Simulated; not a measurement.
# An interface of Ti on Ag, part 2 of 2

The task, for Ag: strain Ti to the base's plane, then build the interface, and read its line-up and energy.

DFT r2SCAN, scalar-relativistic, plane waves, PAW.

## (7) Building the stack

4 atoms of Ti (001) lie on 4 atoms of Ag (001), repeated as a superlattice. The planes that meet are Ag and Ti at one interface, Ag and Ti at the other. The film continues the base's lattice.

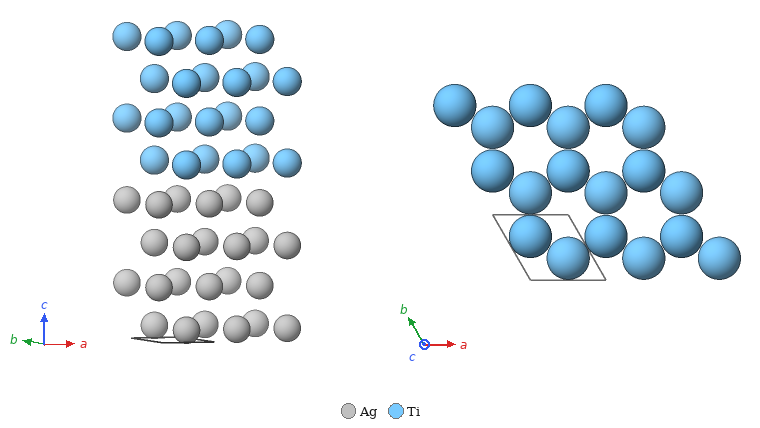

The stack as built, seen from the side (left, normal up) and from above (right); silver light grey, titanium blue. 3×3 surface cells are drawn (two deep in side views), with atoms on the cell's edges repeated; the outline under the slab is one cell, and the vacuum is left out.

## (8) The interface relaxed

Input file input.yaml:

```yaml
crystal:
  lattice:
    - [2.9036957661, 0.0, 0.0]
    - [-1.451847883, 2.5146742983, 0.0]
    - [0.0, 0.0, 18.8529406352]
  atoms:
    - { symbol: Ag, position: [0.6666666667, 0.3333333333, 0.0265210616] }
    - { symbol: Ag, position: [0.3333333333, 0.6666666667, 0.1524389866] }
    - { symbol: Ag, position: [0.6666666667, 0.3333333333, 0.2783569115] }
    - { symbol: Ag, position: [0.3333333333, 0.6666666667, 0.4042748365] }
    - { symbol: Ti, position: [0.6666666667, 0.3333333333, 0.5292748365] }
    - { symbol: Ti, position: [0.3333333333, 0.6666666667, 0.6533569115] }
    - { symbol: Ti, position: [0.6666666667, 0.3333333333, 0.7774389866] }
    - { symbol: Ti, position: [0.3333333333, 0.6666666667, 0.9015210616] }
basis:
  ecutwfc: 500
kpoints:
  mp_grid: { grid: [12, 12, 2] }
hamiltonian:
  xc: r2scan
scf:
  occupations: { method: gaussian, width: 0.1 }
output:
  forces: true
  stress: true
  eigenvalues: true
  populations: true
  write_density: true
  write_potential: true
  elf: true
  volumetric_format: npy
relax:
  adjacent_minimum: "off"
  f_tol: 0.02
  max_steps: 70
  cell: { fix: [a, b, gamma], stress_tol: 0.15 }
```

On the command line:

```sh
dft run input.yaml --threads 2 --pin off --max-ram 5120MiB --backend cpu --events-out ev --progress --plain --runs-dir out
```

Standard output:

```text
Warning: RAYON_NUM_THREADS=2 ignored (pool sized by the plan → 2); use --threads N
Engine: dft, x86_64-unknown-linux-gnu
Pseudopotentials: kind: paw
Pseudopotential: Ag, paw, valence charge 19, recommended cutoff 500 eV (meta_gga), Ag.paw
Pseudopotential: Ti, paw, valence charge 12, recommended cutoff 500 eV (meta_gga), Ti.paw
Functional definition: r2SCAN
  parameter k0 = 0.174
  parameter k1 = 0.065
  parameter a1 = 4.9479
  exchange = r2scan_x(k0 = k0, k1 = k1, a1 = a1)
  correlation = r2scan_c
Crystal: 8 atoms, lattice volume = 137.661 Å³
Basis set: ecut = 500 eV, 3477 PW (Γ), exchange–correlation on 96×96×576 points (64 copies of the dense FFT grid, shifted against one another)
Bands: 75, of which v1, the nominal top of the filled ones, is band 62 counted from 1 (61 counted from 0)
Symmetry: 12 space group operations
Space group: P-3m1 (ITA 164), of the structure as read, at distance tolerance 5.2e-5 Å
k-points: 38 of 288
Non-local potential: Ag, projectors of the file, l = 0: 3, l = 1: 2, l = 2: 2, l = 3: 1
Non-local potential: Ti, projectors of the file, l = 0: 3, l = 1: 2, l = 2: 3, l = 3: 1
PAW form: soft (Blöchl's): semilocal exchange-correlation on the pseudo side does not see the compensation charge
PAW frozen core: Ag, regenerated for the run's functional (the file was generated under x = pbe(κ = 0.804, μ = 0.2195149727645171), c = pbe(β = 0.06672455060314922))
PAW frozen core: Ti, regenerated for the run's functional (the file was generated under x = pbe(κ = 0.804, μ = 0.2195149727645171), c = pbe(β = 0.06672455060314922))
PAW one-centre angular grid: Ag, 590 points (default); XC on 160 Gauss nodes
PAW one-centre angular grid: Ti, 590 points (default); XC on 160 Gauss nodes
Initial density: superposition of atomic densities (neutral atoms: chi_scale 0, normalization atom), corrected by the library's trained network
Initial wavefunctions: pseudopotential atomic-orbital guess
Functional: x = r2scan, c = r2scan; τ floored in thin density (d = 2e-4 eV/Å³)
SCF iter   1: F=—  HF=-40432.908374 eV  |F-HF|=—  |Δ(HF+E_count)|=         —  Δρ=1.60e-2  dr2=3.16e0  dr2_τ=4.80e-2  ethr=1.77e-3  ⟨swp⟩=3.4  Hψ=7887  notcnv=0
preconditioner: auto → Kerker (q_TF=auto, 2.681 Å⁻¹)  [metal: Δε(μ)=0.005 eV  Ē_g=5.678 eV  σ=0.100 eV  W_gap=0.03  n_scr=46 (ndim 8)  ℏωp=24.5 eV  f_vac=0.000  D(μ)=6.86/eV (n_scr^D=72)]
SCF iter   2: F=—  HF=-40432.970011 eV  |F-HF|=—  |Δ(HF+E_count)|=   6.16e-2  Δρ=1.38e-2  dr2=9.92e-1  dr2_τ=3.11e-2  ethr=1.77e-3  ⟨swp⟩=2.0  Hψ=3599  notcnv=0  defer=159
SCF iter   3: F=—  HF=-40432.952135 eV  |F-HF|=—  |Δ(HF+E_count)|=   1.79e-2  Δρ=6.32e-3  dr2=1.10e0  dr2_τ=5.14e-3  ethr=8.00e-4  ⟨swp⟩=2.0  Hψ=3166  notcnv=0  defer=159
SCF iter   4: F=—  HF=-40432.939428 eV  |F-HF|=—  |Δ(HF+E_count)|=   1.27e-2  Δρ=3.00e-3  dr2=3.19e-1  dr2_τ=5.62e-4  ethr=8.00e-4  ⟨swp⟩=1.0  Hψ=2691  notcnv=0  defer=159
SCF iter   5: F=—  HF=-40432.933785 eV  |F-HF|=—  |Δ(HF+E_count)|=   5.64e-3  Δρ=1.07e-3  dr2=2.00e-2  dr2_τ=7.37e-5  ethr=2.58e-4  ⟨swp⟩=1.0  Hψ=2723  notcnv=0  defer=159
SCF iter   6: F=—  HF=-40432.933697 eV  |F-HF|=—  |Δ(HF+E_count)|=   8.78e-5  Δρ=3.34e-4  dr2=5.65e-4  dr2_τ=1.75e-5  ethr=1.61e-5  ⟨swp⟩=1.1  Hψ=3080  notcnv=0  defer=156
SCF iter   7: F=—  HF=-40432.933733 eV  |F-HF|=—  |Δ(HF+E_count)|=   3.60e-5  Δρ=1.08e-4  dr2=6.63e-5  dr2_τ=8.03e-7  ethr=4.55e-7  ⟨swp⟩=1.7  Hψ=2801  notcnv=0  defer=156
SCF iter   8: F=—  HF=-40432.933705 eV  |F-HF|=—  |Δ(HF+E_count)|=   2.80e-5  Δρ=5.78e-5  dr2=2.11e-5  dr2_τ=2.56e-7  ethr=5.34e-8  ⟨swp⟩=2.0  Hψ=3704  notcnv=0  defer=156
SCF iter   9: F=—  HF=-40432.933705 eV  |F-HF|=—  |Δ(HF+E_count)|=   2.02e-7  Δρ=1.38e-5  dr2=5.66e-7  dr2_τ=1.44e-8  ethr=1.70e-8  ⟨swp⟩=1.9  Hψ=2764  notcnv=0  defer=156
SCF iter  10: F=—  HF=-40432.933705 eV  |F-HF|=—  |Δ(HF+E_count)|=   9.70e-8  Δρ=5.28e-6  dr2=1.51e-7  dr2_τ=1.62e-9  ethr=8.06e-11  ⟨swp⟩=12.0  Hψ=16879  notcnv=0
SCF iter  11: F=-40432.933705 eV  HF=-40432.933705 eV  |F-HF|=6.13e-8  |Δ(HF+E_count)|=   1.15e-8  Δρ=3.95e-6  dr2=6.91e-8  dr2_τ=1.67e-9  ethr=8.06e-11  ⟨swp⟩=7.1  Hψ=14459  notcnv=0
SCF 1 converged in 11 iterations: F = -40432.933705 eV  dr2 = 6.91e-8
relax step   1: F+E_penalty+E_count = -40432.93370503 eV  Δ(F+E_penalty+E_count) = +0.000e0 eV  max|allowed force component| = 4.528e-1 eV/Å  Δτ_max = 0.0000 Å  P = +0.524 GPa  Ω = 137.661 Å³  fix = [a, b, gamma]  reactions: a +1.055, b +1.055 GPa  (11 SCF iters, dr2 threshold 1.00e-7 eV, accepted)
[... 17 lines left out ...]
relax step   2: F+E_penalty+E_count = -40432.95821099 eV  Δ(F+E_penalty+E_count) = -2.451e-2 eV  max|allowed force component| = 3.863e-1 eV/Å  Δτ_max = 0.1187 Å  P = +1.663 GPa  Ω = 137.152 Å³  energy of the carried Pulay correction = +3.118e-4 eV  fix = [a, b, gamma]  reactions: a +1.922, b +1.922 GPa  (10 SCF iters, dr2 threshold 8.00e-7 eV, accepted)
[... 14 lines left out ...]
relax step   3: F+E_penalty+E_count = -40432.98015460 eV  Δ(F+E_penalty+E_count) = -2.194e-2 eV  max|allowed force component| = 1.184e-1 eV/Å  Δτ_max = 0.0852 Å  P = +0.656 GPa  Ω = 137.822 Å³  energy of the carried Pulay correction = -9.822e-5 eV  fix = [a, b, gamma]  reactions: a +1.333, b +1.333 GPa  (10 SCF iters, dr2 threshold 8.00e-7 eV, accepted)
[... 13 lines left out ...]
relax step   4: F+E_penalty+E_count = -40432.98350866 eV  Δ(F+E_penalty+E_count) = -3.354e-3 eV  max|allowed force component| = 4.147e-2 eV/Å  Δτ_max = 0.0245 Å  P = +1.045 GPa  Ω = 137.405 Å³  energy of the carried Pulay correction = +1.565e-4 eV  fix = [a, b, gamma]  reactions: a +1.565, b +1.565 GPa  (9 SCF iters, dr2 threshold 8.00e-7 eV, accepted)
[... 12 lines left out ...]
relax step   5: F+E_penalty+E_count = -40432.98372203 eV  Δ(F+E_penalty+E_count) = -2.134e-4 eV  max|allowed force component| = 3.922e-3 eV/Å  Δτ_max = 0.0062 Å  P = +1.066 GPa  Ω = 137.407 Å³  energy of the carried Pulay correction = +1.555e-4 eV  fix = [a, b, gamma]  reactions: a +1.586, b +1.586 GPa  (8 SCF iters, dr2 threshold 1.08e-7 eV, accepted)
[... 10 lines left out ...]
relax step   6: F+E_penalty+E_count = -40432.98354721 eV  Δ(F+E_penalty+E_count) = +1.748e-4 eV  max|allowed force component| = 3.843e-3 eV/Å  Δτ_max = 0.0000 Å  P = +1.063 GPa  Ω = 137.407 Å³  fix = [a, b, gamma]  reactions: a +1.583, b +1.583 GPa  stress off target by 2.41e-2 GPa on what of the cell is left free  SCF on the basis re-selected at this cell (its energy is not comparable with the rows above)  (6 SCF iters)
basis re-selected at this cell: Δ(F+E_penalty+E_count) = +1.748e-4 eV, ΔP = -0.003 GPa vs the last step (what re-selecting the basis moved, of the pressure what is left beyond the Pulay correction that the steps carried, after the strain that the cell walked since its last selection, with what the two solves' SCF thresholds leave and, on support functions, any second-order correction that the steps lacked; it is no measure of the basis error at this ecutwfc). This SCF's stress stands 2.41e-2 GPa from its target on what of the cell is left free (relax.cell.stress_tol is 1.50e-1 GPa) and its largest allowed force component is 3.84e-3 eV/Å (relax.f_tol is 2.00e-2 eV/Å): within both
SCF converged after 6 iterations
Free energy (F): -40432.983547 eV
Harris-Foulkes:  -40432.983547 eV  (|F-HF|=7.28e-12)
Internal energy: -40432.953562 eV  (E = F + TS)
E sigma→0 (E₀):  -40432.968554 eV
Entropy (-TS):   -0.029986 eV (-3.748 meV/atom)
Fermi energy:    15.419170 eV
--- Per-component energies (eV) ---
  E_band       = -1755.220306
  E_kinetic    = 3203.128534
  E_local      = -19040.509163  (includes V_loc(G=0)·N_el)
  E_nonlocal   = 352.895478
  E_hartree    = 8814.344629
  E_xc         = -1086.237729
  E_vxc        = -1584.713317  (∫ρ·V_xc dr)
  E_paw        = -19914.991129  (= ΣΔE_a)
  E_vpaw       = -2427.473628  (= ΣTr[D̂ρ^β])
  E_aug_tail   = 0.000597  (compensation charges beyond the density's cutoff)
  E_vtau       = 112.762338  (kinetic-family band-sum trace: ∫τ·v_τ [+ j·A + Jᵃ·Aᵃ] dr)
  E_ewald      = -12758.533708
  E_core_change = -3.051072  (= ΣΔE_core)
  E_smearing   = -0.029986  (= −TS)
  E_closure    = 0.000000  (closes the sum)
  Σ components = -40432.983547   (vs F -40432.983547, Δ=0.00e0)
--- Forces (eV/Å), atoms counted from 1 ---
  atom   1  Ag     0.00000000    -0.00000000     0.00192541
  atom   2  Ag     0.00000000    -0.00000000     0.00028085
  atom   3  Ag    -0.00000000     0.00000000    -0.00028085
  atom   4  Ag    -0.00000000     0.00000000    -0.00192541
  atom   5  Ti     0.00000000    -0.00000000     0.00018822
  atom   6  Ti     0.00000000     0.00000000     0.00384323
  atom   7  Ti    -0.00000000    -0.00000000    -0.00384323
  atom   8  Ti     0.00000000     0.00000000    -0.00018822
  max |Σ_I F_I| component: 3.70e-17 eV/Å
--- Stress (GPa, compression-positive) ---
        1.582995      -0.000000      -0.000000
       -0.000000       1.582995       0.000000
       -0.000000       0.000000       0.024082
  P = ⅓ Tr σ = 1.0634 GPa (10.634 kbar)
--- Band table (eV; the first three rows and the last of 38) ---
  k-point 0: bands = ["-79.4148", "-79.4148", "-79.2008", "-79.1927", "-43.8767", "-43.8717", "-43.7233", "-43.6756", "-42.0578", "-42.0560", "-41.9365", "-41.9365", "-41.9365", "-41.9365", "-41.8534", "-41.7772", "-41.7524", "-41.7524", "-41.7407", "-41.7407", "-19.3631", "-19.2676", "-18.8945", "-18.7337", "-18.7337", "-18.7313", "-18.7313", "-18.6857", "-18.6064", "-18.6064", "-18.5736", "-18.5736", "7.7716", "8.2885", "8.7443", "8.8292", "9.0927", "9.5577", "10.1135", "10.3026", "10.3026", "10.3494", "10.3494", "10.3817", "10.3817", "10.5461", "10.5461", "10.5527", "10.7318", "11.0569", "11.0569", "11.2798", "11.2798", "11.6093", "11.6093", "11.8833", "11.8833", "12.1807", "12.5871", "13.9251", "14.9561", "15.4851", "15.9702", "16.2035", "16.2035", "16.2369", "16.2369", "16.3213", "16.3596", "16.3596", "16.6074", "16.6074", "17.6123", "17.6123", "18.0428"]
[... 3 lines left out ...]
--- Relaxed structure (5 steps of the walk, 5 accepted, 1 SCFs on fresh bases) ---
  F+E_penalty+E_count = -40432.98354721 eV   max|allowed force component| = 3.843e-3 eV/Å   (the final SCF, on the basis selected at the relaxed cell)
  cell:  # Å, volume = 137.4069 Å³
    - [2.9036957660977385, -2.8867594760837412e-11, -2.979177717160994e-19]
    - [-1.4518478830238692, 2.5146742983163923, -1.877781695777555e-33]
    - [-1.934302529191989e-18, -1.1167700858975428e-18, 18.818095338601637]
  atoms:
    - { symbol: Ag, position: [0.6666666666666665, 0.33333333333333326, 0.024411704891398652] }
    - { symbol: Ag, position: [0.3333333333333333, 0.6666666666666665, 0.15217579472011017] }
    - { symbol: Ag, position: [0.6666666666666665, 0.33333333333333326, 0.2786201033798898] }
    - { symbol: Ag, position: [0.3333333333333333, 0.6666666666666665, 0.40638419320860136] }
    - { symbol: Ti, position: [0.6666666666666665, 0.33333333333333326, 0.5322526637020283] }
    - { symbol: Ti, position: [0.3333333333333333, 0.6666666666666665, 0.6507081860805795] }
    - { symbol: Ti, position: [0.6666666666666665, 0.33333333333333326, 0.7800877120194204] }
    - { symbol: Ti, position: [0.3333333333333333, 0.6666666666666665, 0.8985432343979716] }
--- Löwdin populations: 8 sites ---
  site symbol       q [e]
     0     Ag     18.8364
     1     Ag     18.9290
     2     Ag     18.9290
     3     Ag     18.8364
     4     Ti     11.8600
     5     Ti     11.8354
     6     Ti     11.8354
     7     Ti     11.8600
  spilling = 0.008696 (of n_electrons = 124.000000)
```

Run time: 2.4 min. Hardware: 2 threads of Intel Xeon Platinum 8259CL at 2.50GHz (Skylake/Cascade Lake), shared host; peak memory 1.1 GiB.

Step by step:

| step | E - E(step 1) (eV/cell) | largest force component (eV/Å) | pressure (GPa) | volume (Å³) |
| --- | --- | --- | --- | --- |
| 1 | 0.0000 | 0.4528 | 0.52 | 137.66 |
| 2 | -0.0245 | 0.3863 | 1.66 | 137.15 |
| 3 | -0.0464 | 0.1184 | 0.66 | 137.82 |
| 4 | -0.0498 | 0.0415 | 1.05 | 137.41 |
| 5 | -0.0500 | 0.0039 | 1.07 | 137.41 |
| 6 | -0.0498 | 0.0038 | 1.06 | 137.41 |

Step 1 is the start. Step 6 repeats the geometry before it on a plane-wave basis chosen anew for that cell, so its energy need not be comparable with the rows above.

|  | before | after | change |
| --- | --- | --- | --- |
| a (Å) | 2.904 | 2.904 | 0.0 % |
| b (Å) | 2.904 | 2.904 | 0.0 % |
| c (Å) | 18.853 | 18.818 | -0.2 % |
| volume (Å³/atom) | 17.21 | 17.18 | -0.2 % |
| shortest distance (Å) | 2.878 | 2.789 | -3.1 % |
| space group (0.01 Å) | P-3m1 | P-3m1 | same |

The run keeps the 12 symmetry operations of the start, so it could not have lowered the symmetry.

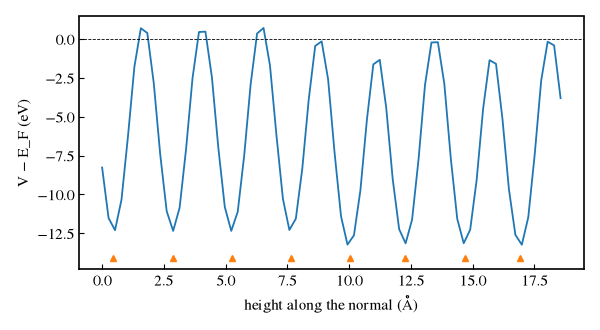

Plane-averaged electrostatic potential energy of an electron across the stack, counted from the Fermi level; triangles mark the atomic planes.

Site by site:

```tsv
atom	Löwdin electrons
Ag1	18.84
Ag2	18.93
Ag3	18.93
Ag4	18.84
Ti5	11.86
Ti6	11.84
Ti7	11.84
Ti8	11.86
```

The Löwdin counts miss 1.08 of the 124 electrons, which the atomic orbitals do not span, so they are no charges.

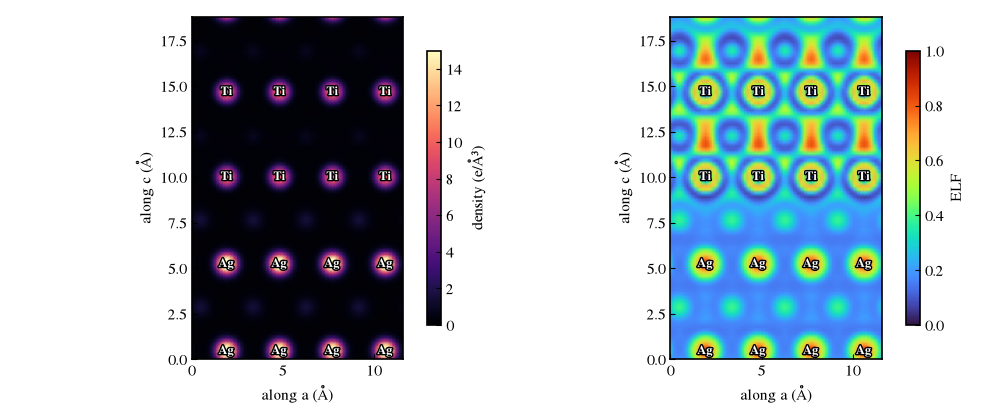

Density (left) and ELF (right) in a lattice plane of the grid's cell (edges 2.90 and 18.82 Å, at 0.333 of the third edge), which holds Ag and Ti. Only atoms in the plane are labelled; the density scale stops at 14.99 e/Å³. Both are smooth fields of the valence electrons: close to the nuclei they are not physical.

The highest ELF values outside the cores: 0.82 between the atoms, 1.7 Å from Ti.

## (9) Changing settings: mp_grid.grid [8, 8, 1]

Edit input.yaml of step 8 so:

```diff
@@ -17,3 +17,3 @@
 kpoints:
-  mp_grid: { grid: [12, 12, 2] }
+  mp_grid: { grid: [8, 8, 1] }
 hamiltonian:
@@ -24,9 +24,4 @@
   forces: true
+  eigenvalues: true
   stress: true
-  eigenvalues: true
-  populations: true
-  write_density: true
-  write_potential: true
-  elf: true
-  volumetric_format: npy
 relax:
```

On the command line:

```sh
dft run input.yaml --threads 2 --pin off --max-ram 5120MiB --backend cpu --events-out ev --progress --plain --runs-dir out
```

Standard output, cut to the lines that bear on the results:

```text
Warning: RAYON_NUM_THREADS=2 ignored (pool sized by the plan → 2); use --threads N
[...]
[... 4 set-up lines as earlier in the session ...]
[...]
Crystal: 8 atoms, lattice volume = 137.661 Å³
Basis set: ecut = 500 eV, 3477 PW (Γ), exchange–correlation on 96×96×576 points (64 copies of the dense FFT grid, shifted against one another)
Bands: 75, of which v1, the nominal top of the filled ones, is band 62 counted from 1 (61 counted from 0)
[... 2 set-up lines as earlier in the session ...]
k-points: 10 of 64
[...]
  cell:  # Å, volume = 137.1167 Å³
    - [2.9036957660977385, -2.8867594760837412e-11, -6.376672266608475e-19]
    - [-1.4518478830238692, 2.5146742983163923, -3.5148221485067054e-33]
    - [-4.140207286755374e-18, -2.3903497914542114e-18, 18.778357291225383]
  atoms:
    - { symbol: Ag, position: [0.6666666666666665, 0.3333333333333333, 0.024423663253928415] }
    - { symbol: Ag, position: [0.3333333333333333, 0.6666666666666666, 0.15200420666648903] }
    - { symbol: Ag, position: [0.6666666666666665, 0.3333333333333333, 0.27879169143351096] }
    - { symbol: Ag, position: [0.3333333333333333, 0.6666666666666666, 0.40637223484607166] }
    - { symbol: Ti, position: [0.6666666666666665, 0.3333333333333333, 0.532434199033821] }
    - { symbol: Ti, position: [0.3333333333333333, 0.6666666666666666, 0.6509058816842912] }
    - { symbol: Ti, position: [0.6666666666666665, 0.3333333333333333, 0.7798900164157088] }
    - { symbol: Ti, position: [0.3333333333333333, 0.6666666666666666, 0.8983616990661789] }
```

It took 48 s on 2 threads of Intel Xeon Platinum 8259CL at 2.50GHz (Skylake/Cascade Lake), shared host; peak memory 0.91 GiB.

```tsv
run	ending	energy change	pressure (GPa)	gap (eV)	force (eV/Å)	cycles	time
step 8	converged	0	1.1	0.00	0.00	-	2.4 min
variant	converged	+1.1 meV/atom	1.3	0.00	0.01	-	48 s
```

Changing the k-point mesh moves the energy by +1.1 meV/atom, and the final volume goes from 137.41 to 137.12 Å³. The energy is not variational in the mesh, so the sign tells nothing.

The plane's vectors are held, so a pressure remains.

## (10) What the interface gives

```tsv
quantity	value
distance across the interface (one of the two)	2.37 Å
slope of the mean potential in base and film	0.000, 0.000 eV/Å
excess energy, both interfaces	0.53 J/m²
```

## (11) Results

The summary covers parts 1 to 2.

| quantity | value |
| --- | --- |
| strain of the film in the plane (xx, yy) | -1.1 %, -1.1 % |
| strain energy of the film | 3 meV/atom |
| excess energy, both interfaces | 0.53 J/m² |

In words: Against the base's bulk and the strained film's bulk the cell costs 0.53 J/m² for its two interfaces.
